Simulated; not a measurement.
**AlNi6Pd: where the electrons are**

Aim: see in AlNi6Pd how the density differs from that of free atoms, which states sit where, how the functional moves the density and how the density follows a moved atom. The geometry is as listed and is not relaxed.

Method: DFT PBEsol, scalar-relativistic, plane waves, PAW.

## Step 1: The starting structure

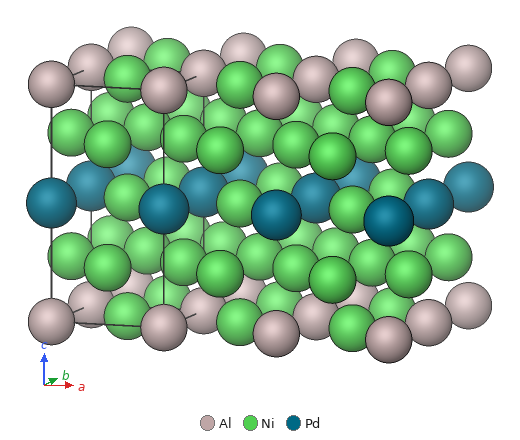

Start, viewed slightly off an axis; aluminium light grey, nickel green, palladium blue. 3×2×1 cells are drawn. Atoms on the faces are drawn again on the opposite ones.

As a file:

```xyz
8
Lattice="3.5936 0.0000 0.0000 0.0000 3.5936 0.0000 0.0000 0.0000 7.2328" Properties=species:S:1:pos:R:3 pbc="T T T"
Al    0.0000    0.0000    0.0000
Ni    1.7968    1.7968    0.0000
Ni    1.7968    1.7968    3.6164
Ni    1.7968    0.0000    1.7348
Ni    1.7968    0.0000    5.4980
Ni    0.0000    1.7968    1.7348
Ni    0.0000    1.7968    5.4980
Pd    0.0000    0.0000    3.6164
```

The structure comes from the Materials Project (structure only).

## Step 2: Ground state at the listed geometry

File input.yaml:

```yaml
crystal:
  lattice:
    - [3.593561, 0.0, 0.0]
    - [0.0, 3.593561, 0.0]
    - [0.0, 0.0, 7.232809]
  atoms:
    - { symbol: Al, position: [0.0, 0.0, 0.0] }
    - { symbol: Ni, position: [0.5, 0.5, 0.0], spin: 2.0 }
    - { symbol: Ni, position: [0.5, 0.5, 0.5], spin: 2.0 }
    - { symbol: Ni, position: [0.5, 0.0, 0.239854], spin: 2.0 }
    - { symbol: Ni, position: [0.5, 0.0, 0.760146], spin: 2.0 }
    - { symbol: Ni, position: [0.0, 0.5, 0.239854], spin: 2.0 }
    - { symbol: Ni, position: [0.0, 0.5, 0.760146], spin: 2.0 }
    - { symbol: Pd, position: [0.0, 0.0, 0.5] }
magnetization:
  spin_polarized: true
basis:
  ecutwfc: 420
  fft_grid_basis: typed
kpoints:
  mp_grid: { grid: [10, 10, 6] }
hamiltonian:
  xc: pbesol
  pseudopotentials: { kind: paw }
scf:
  occupations: { method: gaussian, width: 0.05 }
output:
  forces: true
  stress: true
  eigenvalues: true
  bader: true
  write_density: true
  volumetric_format: npy
  populations: true
  elf: true
```

On the command line:

```sh
$ dft run input.yaml --threads 2 --pin off --max-ram 4096MiB --backend cpu --events-out ev --progress --plain --runs-dir out
```

The log of the run, cut to the lines that bear on the results:

```text
Warning: RAYON_NUM_THREADS=2 ignored (pool sized by the plan → 2); use --threads N
[...]
Pseudopotentials: kind: paw
Pseudopotential: Al, paw, valence charge 3, recommended cutoff 420 eV (normal), Al.paw
Pseudopotential: Ni, paw, valence charge 18, recommended cutoff 420 eV (normal), Ni.paw
Pseudopotential: Pd, paw, valence charge 18, recommended cutoff 420 eV (normal), Pd.paw
Functional definition: PBEsol
[...]
Crystal: 8 atoms, lattice volume = 93.402 Å³
Basis set: ecut = 420 eV, 1817 PW (Γ), exchange–correlation on 50×50×100 points (8 copies of the dense FFT grid, shifted against one another)
Bands: 85, of which v1, the nominal top of the filled ones, is band 65 counted from 1 (64 counted from 0)
Symmetry: 16 space group operations
Space group: P4/mmm (ITA 123), of the structure as read, at distance tolerance 4.5e-5 Å
Magnetic group: BNS 123.339 (UNI 999), of the structure as read, at distance tolerance 4.5e-5 Å
k-points: 84 of 600
[...]
Starting moments: Σ|m| = 12 μB on 6 of 8 sites
[...]
SCF iter   1: F=—  HF=-42263.902469 eV  |F-HF|=—  |Δ(HF+E_count)|=         —  Δρ=2.30e-1 (↑2.01e-1 ↓2.30e-1)  dr2=1.51e2  dr2_m=2.52e1  M=3.357 μB ∫|m|=3.594 μB  β_m=0.30  ethr=3.10e-3  ⟨swp⟩=5.9  Hψ=53383  notcnv=0  defer=68
[...]
spin=Collinear: Kerker preconditioning applied to the charge; magnetization (m = ρ↑ − ρ↓) channel mixes plain (no charge-response kernel on spin).
[...]
Fermi energy:    16.985895 eV
[...]
--- Forces (eV/Å), atoms counted from 1 ---
  atom   1  Al    -0.00000000     0.00000000     0.00000000
  atom   2  Ni     0.00000000     0.00000000     0.00000000
  atom   3  Ni     0.00000000     0.00000000     0.00000000
  atom   4  Ni     0.00000000     0.00000000     0.25122566
  atom   5  Ni     0.00000000     0.00000000    -0.25122566
  atom   6  Ni     0.00000000     0.00000000     0.25122566
  atom   7  Ni     0.00000000     0.00000000    -0.25122566
  atom   8  Pd     0.00000000     0.00000000     0.00000000
[...]
--- Stress (GPa, compression-positive) ---
       -7.383533       0.000000       0.000000
        0.000000      -7.383533       0.000000
        0.000000       0.000000      -8.992258
  P = ⅓ Tr σ = -7.9198 GPa (-79.198 kbar)
--- Band table (eV; the first three rows and the last of 168) ---
[...]
--- Löwdin populations: 8 sites ---
  site symbol       q [e]    m [muB]
     0     Al      3.6760    -0.0521
     1     Ni     17.6305     0.3913
     2     Ni     17.8680     0.4531
     3     Ni     17.7383     0.3790
     4     Ni     17.7383     0.3790
     5     Ni     17.7383     0.3790
     6     Ni     17.7383     0.3790
     7     Pd     17.2929     0.1294
  spilling = 0.012243 (of n_electrons = 129.000000)
--- Bader charges: 8 sites ---
  site symbol  charge [e]  shift [e]    m [muB]
     0     Al      1.8774     0.0005    -0.0198
     1     Ni     -0.5156     0.0003     0.3646
     2     Ni      0.0931     0.0020     0.4536
     3     Ni     -0.2817     0.0006     0.3606
     4     Ni     -0.2817     0.0006     0.3606
     5     Ni     -0.2817     0.0006     0.3606
     6     Ni     -0.2817     0.0006     0.3606
     7     Pd     -0.3280     0.0046     0.1015
  estimated error of the sums over rays = 6.3e-4 e
```

It took 4.3 min on 2 threads of Arm Neoverse N1, shared host; peak memory 1.1 GiB.

## Step 3: Density, ELF and deformation density

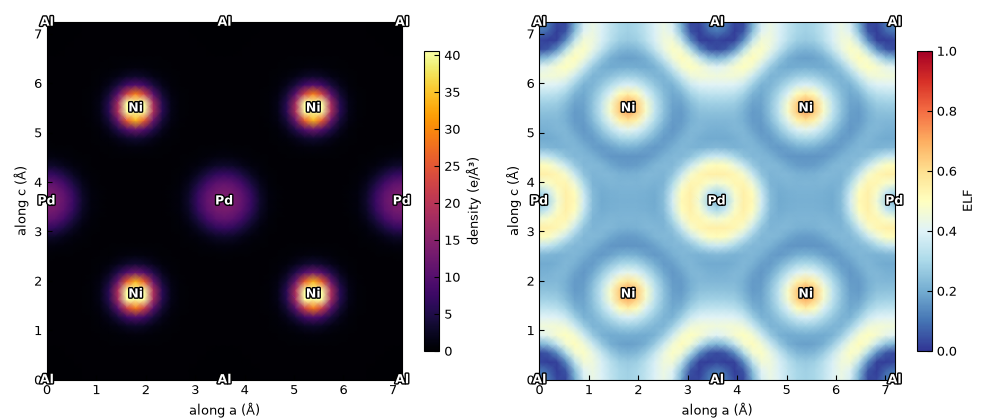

Density (left) and ELF (right) in a lattice plane of the grid's cell (edges 3.59 and 7.23 Å, at 0.000 of the third edge), which holds Al and Ni and Pd. Only atoms in the plane are labelled; the density scale stops at 40.55 e/Å³. Both are smooth fields of the valence electrons: close to the nuclei they are not physical.

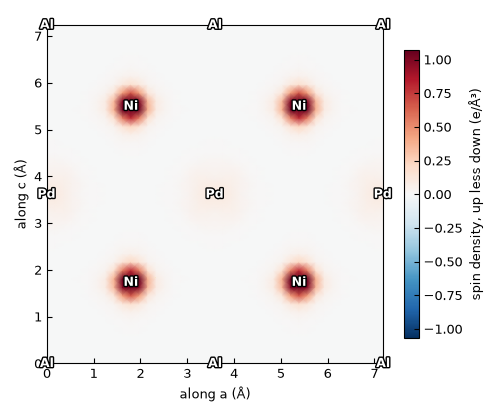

Spin density in a lattice plane of the grid's cell (edges 3.59 and 7.23 Å, at 0.000 of the third edge), which holds Al and Ni and Pd.

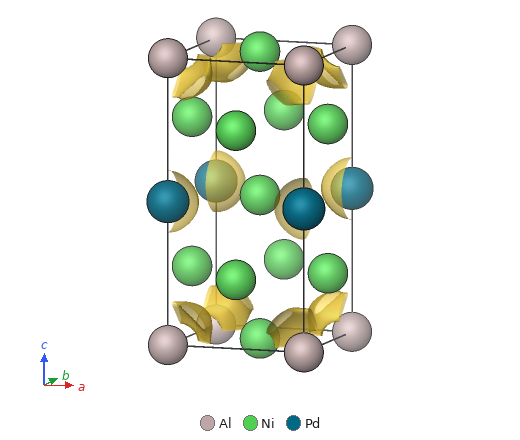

Surface of ELF = 0.47, drawn in one cell.

Maxima of ELF outside the ion cores: 0.53 beside Al, off the lines to its neighbours, 1.1 Å from Al.

The reference for the deformation density is the superposition of neutral spherical atoms (taken from a run stopped after its first cycle, not shown).

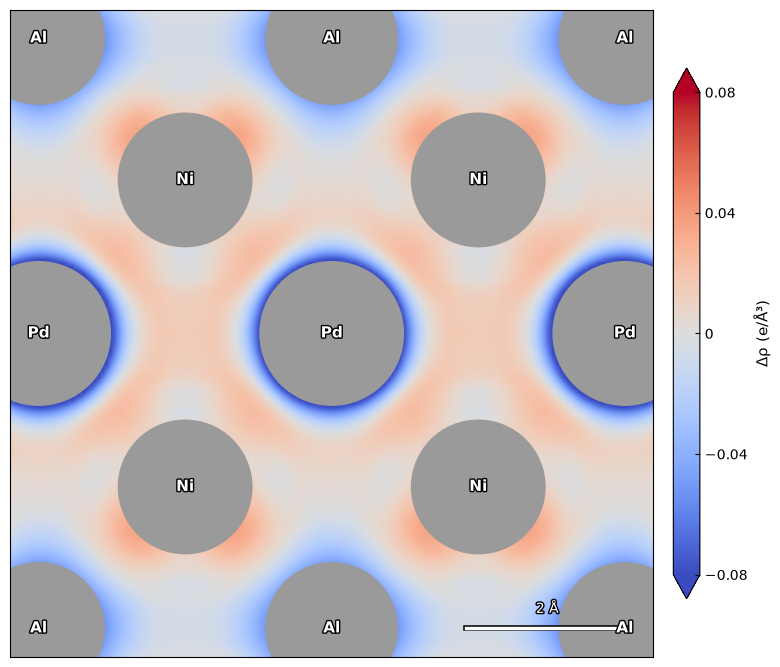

Density of the crystal less the sum of free-atom densities: a map on the (100) plane of the conventional cell, with grey discs over the atomic cores.

Describe the bonding charge.

- Al–Ni (2.50 Å): Δρ is +0.01 e/Å³ at the midpoint.
- Ni–Ni (2.50 Å): Δρ is +0.02 e/Å³ at the midpoint.
- Ni–Pd (2.54 Å): Δρ is +0.03 e/Å³ at the midpoint.
- Outside the cores the largest gain is 0.03 e/Å³, 1.2 Å from a Ni nucleus, and the largest loss 0.09 e/Å³, at the edge of the Pd core regions.
- The rearranged charge, half the integral of |Δρ|, is about 0.13 e an atom.
- Bader charges: Al +1.88, Ni −0.52 to +0.09 and Pd −0.33 e.

## Step 4: Densities by energy window

The windows are set from the levels of the base run, in eV from its Fermi level.

File input.yaml:

```yaml
crystal:
  lattice:
    - [3.593561, 0.0, 0.0]
    - [0.0, 3.593561, 0.0]
    - [0.0, 0.0, 7.232809]
  atoms:
    - { symbol: Al, position: [0.0, 0.0, 0.0], spin: -0.02 }
    - { symbol: Ni, position: [0.5, 0.5, 0.0], spin: 0.39 }
    - { symbol: Ni, position: [0.5, 0.5, 0.5], spin: 0.47 }
    - { symbol: Ni, position: [0.5, 0.0, 0.239854], spin: 0.38 }
    - { symbol: Ni, position: [0.5, 0.0, 0.760146], spin: 0.38 }
    - { symbol: Ni, position: [0.0, 0.5, 0.239854], spin: 0.38 }
    - { symbol: Ni, position: [0.0, 0.5, 0.760146], spin: 0.38 }
    - { symbol: Pd, position: [0.0, 0.0, 0.5], spin: 0.12 }
magnetization:
  spin_polarized: true
basis:
  ecutwfc: 420
  fft_grid_basis: typed
kpoints:
  mp_grid: { grid: [10, 10, 6] }
hamiltonian:
  xc: pbesol
  pseudopotentials: { kind: paw }
scf:
  occupations: { method: gaussian, width: 0.05 }
  n_extra_bands: 11
output:
  forces: true
  stress: false
  eigenvalues: true
  bader: false
  write_density: false
  volumetric_format: npy
  populations: true
  band_densities:
    - { e_range: [-0.25, 0.25] }
    - { e_range: [-1.2, 0.0] }
    - { e_range: [0.0, 1.2] }
    - { e_range: [-9.59, -6.38] }
    - { e_range: [-6.38, -3.19] }
  dos:
    e_range: [-30, 8]
    de: 0.02
    method: { smearing: { sigma: 0.03, scheme: gaussian } }
    projected: { site_lists: { Al: [Al], Ni: [Ni], Pd: [Pd] } }
checkpoint:
  read: start.run
  write: ck
  compress: false
  write_wavefunctions: false
  write_every: 100000
```

On the command line:

```sh
$ dft run input.yaml --threads 2 --pin off --max-ram 4096MiB --backend cpu --events-out ev --progress --plain --runs-dir out
```

The log of the run, cut to the lines that bear on the results:

```text
Warning: the band count 76 (scf.n_extra_bands) hosts the net moment |M| = 2.4800 μB (N_el = 129) but caps the reachable moment at 2·n_bands − N_el = 23.0000 μB, below the 79 bands that the automatic rule leaves for it — a moment growing past the seed, or the majority channel's smearing [...]
Warning: checkpoint.read: spin seed differs: saved dbb1d783e624…, current 94a21a4bca63…; the loaded state replaces the seed-built initial guess (but the starting_ns of a DFT+U solve that opens without the state's occupation matrices), so the run may converge into the producing seed's [...]
Warning: RAYON_NUM_THREADS=2 ignored (pool sized by the plan → 2); use --threads N
scf.n_extra_bands = 11 over 65 filled bands (N_el = 129.0): the run solves 76 bands
[...]
[... 5 set-up lines as earlier in the session ...]
[...]
Crystal: 8 atoms, lattice volume = 93.402 Å³
[...]
  atom   3  Ni     0.00000000     0.00000000     0.00000000
  atom   4  Ni     0.00000000     0.00000000     0.25122226
  atom   5  Ni     0.00000000     0.00000000    -0.25122226
  atom   6  Ni     0.00000000     0.00000000     0.25122226
  atom   7  Ni     0.00000000     0.00000000    -0.25122226
  atom   8  Pd     0.00000000     0.00000000     0.00000000
[...]
--- Band table (eV; the first three rows and the last of 168) ---
[...]
--- Löwdin populations: 8 sites ---
  site symbol       q [e]    m [muB]
     0     Al      3.6760    -0.0521
     1     Ni     17.6305     0.3913
     2     Ni     17.8680     0.4531
     3     Ni     17.7383     0.3790
     4     Ni     17.7383     0.3790
     5     Ni     17.7383     0.3790
     6     Ni     17.7383     0.3790
     7     Pd     17.2929     0.1294
  spilling = 0.012243 (of n_electrons = 129.000000)
--- Band densities, each state counted as filled ---
  window                                       electrons  max residual (eV)  cut levels
  e_range: [-0.25, 0.25]             1.090000 + 4.256667             9.6e-5           0
  e_range: [-1.2, 0]               10.678333 + 11.491667             8.3e-6           0
  e_range: [0, 1.2]                  1.801667 + 3.783333             1.3e-4           0
  e_range: [-9.59, -6.38]            1.156667 + 1.163333             2.4e-6           0
  e_range: [-6.38, -3.19]            9.551667 + 8.371667             4.7e-6           0
```

Wall time 88 s (2 threads of Arm Neoverse N1, shared host); peak memory 0.98 GiB.

```
window (eV from the Fermi level)                                  what it holds  electrons a cell                        main Löwdin character
                 −9.6 to −6.4 eV   the lower third of the occupied valence band              2.32  Ni 4s (55 %), Al 3s (25 %) and Al 3p (10 %)
                 −6.4 to −3.2 eV  the middle third of the occupied valence band             17.92  Ni 3d (45 %), Pd 4d (30 %) and Ni 4s (15 %)
                  −1.2 to 0.0 eV   the filled states just under the Fermi level             22.17                                 Ni 3d (90 %)
               −0.25 to +0.25 eV                  the states at the Fermi level              5.35                Ni 3d (85 %) and Pd 4d (10 %)
                  0.0 to +1.2 eV     the empty states just over the Fermi level              5.58                Ni 3d (75 %) and Ni 4s (10 %)
```

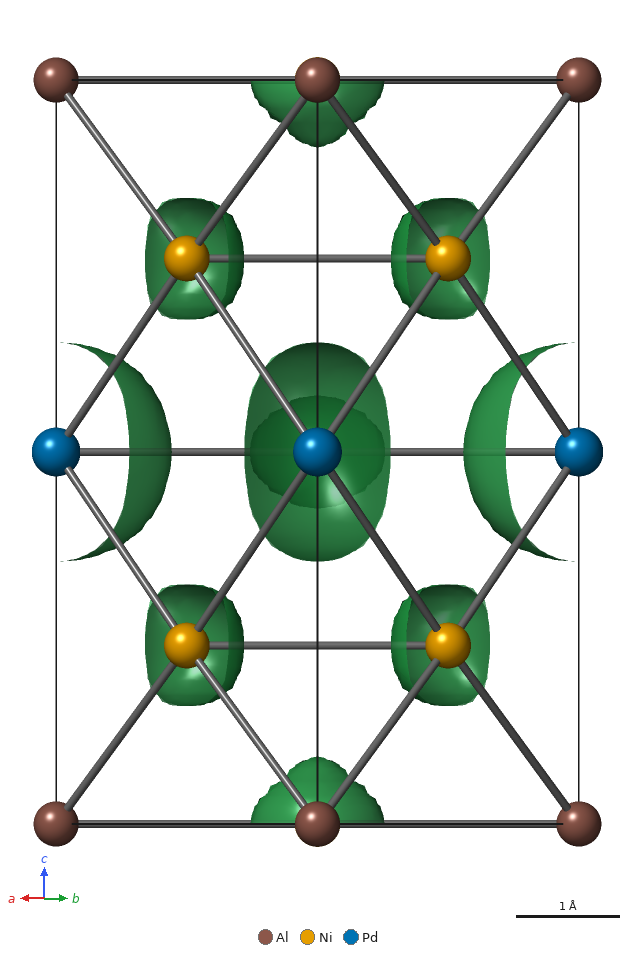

Density of the Kohn–Sham states from −6.4 to −3.2 eV about the Fermi level (the middle third of the occupied valence band), scaled to one electron a cell: green surface at 0.015 1/Å³, in the conventional cell seen along [110].

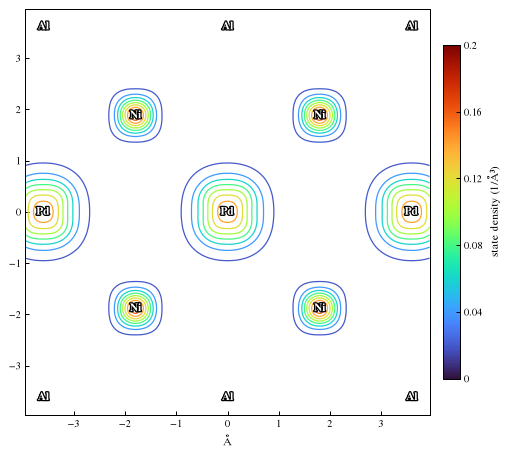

Also shown: a map on the (010) plane of the conventional cell.

Describe these states.

- Löwdin projections on the PAW files' atomic orbitals give Ni 3d (45 %), Pd 4d (30 %) and Ni 4s (15 %).
- In space (atomic cells sized by Bader volumes) the density divides as Ni about 65 %, Pd about 30 % and Al little.
- Its net spin polarisation is +7 % (up less down).

(Continued in part 2 of 2.)
